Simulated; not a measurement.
**Single-point calculation of TaN**

System: TaN (I4/mmm, 2 atoms in the cell).
Method: DFT PBEsol, scalar-relativistic, plane waves, PAW, no spin polarisation.

The structure derives from an entry of the Crystallography Open Database. It belongs to a series of runs on one base structure; here: band edges of the strained film's bulk.

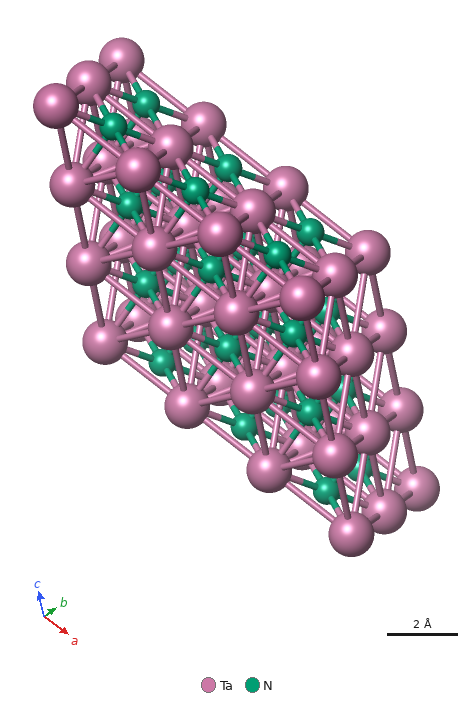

*The structure as given in the input (ball-and-stick view of the reduced cell, repeated 3 × 2 × 3, seen slightly off an axis). An atom can appear more than once, as a periodic image.*

Input:
```yaml
crystal:
  lattice:
    - [3.0358717097, -1.36e-08, -0.0002874219]
    - [-1.36e-08, 3.0358717097, -0.0002874219]
    - [1.5177239385, 1.5177239385, 2.2037528215]
  atoms:
    - { symbol: Ta, position: [0.0, 0.0, 0.0] }
    - { symbol: "N", position: [0.5, 0.5, 0.0] }
basis:
  ecutwfc: 420
kpoints:
  mp_grid: { grid: [11, 11, 15] }
hamiltonian:
  xc: pbesol
scf:
  occupations: { method: gaussian, width: 0.1 }
output:
  forces: true
  stress: true
  eigenvalues: true
```

Hardware: 2 threads of Intel Xeon @ 2.90GHz (Ice Lake), 32 GiB of memory available, shared host.

Launched with:
```bash
dft run input.yaml --threads 2 --pin off --max-ram 5120MiB --backend cpu --events-out ev --progress --plain --runs-dir out
```

Log:
```
Engine: dft, x86_64-unknown-linux-gnu
Pseudopotentials: kind: paw
Pseudopotential: Ta, paw, valence charge 13, recommended cutoff 420 eV (normal), Ta.paw
Pseudopotential: N, paw, valence charge 5, recommended cutoff 420 eV (normal), N.paw
Functional definition: PBEsol
  exchange = pbesol_x
  correlation = pbesol_c
Crystal: 2 atoms, lattice volume = 20.314 Å³
Basis set: ecut = 420 eV, 403 PW (Γ), exchange–correlation on 48×48×48 points (8 copies of the dense FFT grid, shifted against one another)
Bands: 13, of which v1, the nominal top of the filled ones, is band 9 counted from 1 (8 counted from 0)
Symmetry: 4 space group operations
Space group: C2/m (ITA 12), of the structure as read, at distance tolerance 2.7e-5 Å
k-points: 498 of 1815
Non-local potential: Ta, projectors of the file, l = 0: 3, l = 1: 2, l = 2: 2, l = 3: 1
Non-local potential: N, projectors of the file, l = 0: 2, l = 1: 2, l = 2: 1
PAW form: soft (Blöchl's): semilocal exchange-correlation on the pseudo side does not see the compensation charge
PAW frozen core: Ta, regenerated for the run's functional, and the local potential with it (the file was generated under x = pbe(κ = 0.804, μ = 0.2195149727645171), c = pbe(β = 0.06672455060314922))
PAW frozen core: N, regenerated for the run's functional, and the local potential with it (the file was generated under x = pbe(κ = 0.804, μ = 0.2195149727645171), c = pbe(β = 0.06672455060314922))
PAW one-centre angular grid: Ta, 590 points (default); XC on 64 Gauss nodes
PAW one-centre angular grid: N, 110 points (default); XC on 64 Gauss nodes
Initial density: superposition of atomic densities (neutral atoms: chi_scale 0, normalization atom), corrected by the library's trained network
Initial wavefunctions: pseudopotential atomic-orbital guess
Functional: x = pbesol(κ = 0.804, μ = 0.12345679012345678), c = pbesol(β = 0.046)
SCF iter   1: F=—  HF=-10187.028889 eV  |F-HF|=—  |Δ(HF+E_count)|=         —  Δρ=1.47e-2  dr2=4.44e-2  ethr=1.77e-3  ⟨swp⟩=5.7  Hψ=76813  notcnv=0  defer=278
automatic band count: the SCF goes on with 17 bands, as 13 were too few: the levels above may hold too much charge
preconditioner: auto → none  [metal: Δε(μ)=0.010 eV  Ē_g=16.045 eV  σ=0.100 eV  W_gap=0.06  n_scr=8 (ndim 8)  ℏωp=26.1 eV  f_vac=0.000  D(μ)=0.63/eV (n_scr^D=0)  sad-step TF]
SCF iter   2: F=—  HF=-10187.022716 eV  |F-HF|=—  |Δ(HF+E_count)|=   6.17e-3  Δρ=9.65e-3  dr2=2.08e-2  ethr=2.47e-4  ⟨swp⟩=1.0  Hψ=12450  notcnv=0  defer=278
SCF iter   3: F=—  HF=-10187.017576 eV  |F-HF|=—  |Δ(HF+E_count)|=   5.14e-3  Δρ=9.10e-4  dr2=1.15e-4  ethr=1.16e-4  ⟨swp⟩=2.1  Hψ=9023  notcnv=0  defer=280
SCF iter   4: F=—  HF=-10187.017512 eV  |F-HF|=—  |Δ(HF+E_count)|=   6.44e-5  Δρ=1.20e-4  dr2=3.43e-6  ethr=6.39e-7  ⟨swp⟩=2.5  Hψ=11767  notcnv=0  defer=280
SCF iter   5: F=—  HF=-10187.017510 eV  |F-HF|=—  |Δ(HF+E_count)|=   2.00e-6  Δρ=1.44e-5  dr2=1.52e-8  ethr=1.91e-8  ⟨swp⟩=2.4  Hψ=10802  notcnv=0  defer=280
SCF iter   6: F=-10187.017510 eV  HF=-10187.017510 eV  |F-HF|=1.84e-10  |Δ(HF+E_count)|=   4.75e-9  Δρ=1.84e-6  dr2=1.27e-10  ethr=8.47e-11  ⟨swp⟩=6.0  Hψ=37147  notcnv=0
SCF 1 converged in 6 iterations: F = -10187.017510 eV  dr2 = 1.27e-10
  greatest PAW one-centre occupation: 1.000 electrons in one spin orbital (limit 2), on the Ta atom at site 0 (counted from 0), in its partial waves of l = 0
SCF converged after 6 iterations
Free energy (F): -10187.017510 eV
Harris-Foulkes:  -10187.017510 eV  (|F-HF|=1.84e-10)
Internal energy: -10187.014477 eV  (E = F + TS)
E sigma→0 (E₀):  -10187.015993 eV
Entropy (-TS):   -0.003033 eV (-1.517 meV/atom)
Fermi energy:    22.620542 eV
--- Per-component energies (eV) ---
  E_band       = -28.931958
  E_kinetic    = 504.185205
  E_local      = -554.416852  (includes V_loc(G=0)·N_el)
  E_nonlocal   = 63.501186
  E_hartree    = 188.421301
  E_xc         = -279.191865
  E_vxc        = -283.375980  (∫ρ·V_xc dr)
  E_paw        = -8396.017709  (= ΣΔE_a)
  E_vpaw       = -135.668416  (= ΣTr[D̂ρ^β])
  E_aug_tail   = 0.000256  (compensation charges beyond the density's cutoff)
  E_ewald      = -1713.737742
  E_core_change = 0.241745  (= ΣΔE_core)
  E_smearing   = -0.003033  (= −TS)
  E_closure    = 0.000000  (closes the sum)
  Σ components = -10187.017510   (vs F -10187.017510, Δ=0.00e0)
--- Forces (eV/Å), atoms counted from 1 ---
  atom   1  Ta    -0.00000000     0.00000000     0.00000000
  atom   2  N      0.00000000     0.00000000     0.00000000
  max |Σ_I F_I| component: 3.94e-31 eV/Å
--- Stress (GPa, compression-positive) ---
       18.405541       0.058082      -0.000073
        0.058082      18.405541      -0.000073
       -0.000073      -0.000073       0.000280
  P = ⅓ Tr σ = 12.2705 GPa (122.705 kbar)
--- Band table (eV; the first three rows and the last of 498) ---
  k-point 0: bands = ["-46.7109", "-12.9477", "-12.9468", "-12.9462", "3.4545", "18.6094", "18.7377", "18.7378", "20.1370", "20.4878", "20.4889", "22.3555", "22.8635", "24.6836", "31.7648", "47.3576", "47.3585"]
  k-point 1: bands = ["-46.7071", "-12.9904", "-12.9613", "-12.9605", "3.5955", "17.5702", "18.4662", "18.4662", "19.9234", "20.9896", "20.9906", "22.9362", "23.4720", "24.9546", "32.2065", "45.7095", "45.7102"]
  k-point 2: bands = ["-46.6962", "-13.1113", "-12.9999", "-12.9990", "3.9691", "15.9710", "18.0678", "18.0679", "19.3789", "22.0485", "22.0494", "23.1472", "24.5895", "26.4479", "33.4280", "43.3723", "43.3730"]
  k-point 497: bands = ["-46.6131", "-13.8056", "-13.3408", "-13.2756", "4.7967", "15.9678", "16.4128", "17.5986", "18.2246", "25.2286", "26.1597", "26.4716", "27.9105", "30.0974", "31.9631", "38.9121", "39.3838"]
```

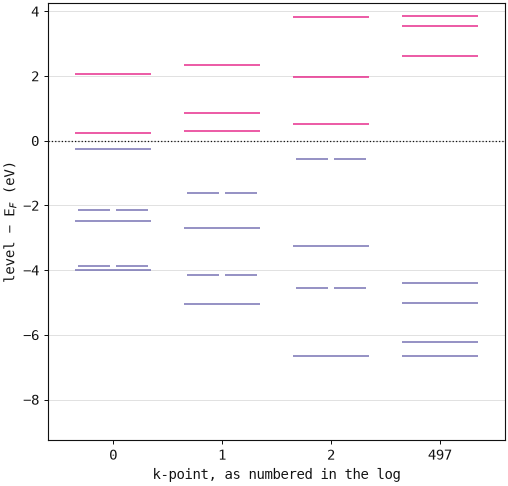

*Kohn–Sham levels near the Fermi level (dotted) at the few k-points that the log prints; levels within 0.02 eV of each other stand side by side.*

The system is metallic on the full mesh.

Results in brief:

| quantity | value |
| --- | --- |
| outcome | converged |
| space group (tolerance 0.01 Å) | I4/mmm (139) |
| electrons treated | 18 |
| free energy | −10187.0175 eV |
| Fermi energy | 22.621 eV |
| gap on the k-point mesh | none (metallic) |
| pressure | 12.27 GPa |
| largest force (length of the vector) | under 0.001 eV/Å |
| wall time | 3.6 s (CPU time 6.9 s) |
| peak memory | 0.5 GiB |

Spin–orbit coupling is left out, which matters for Ta.
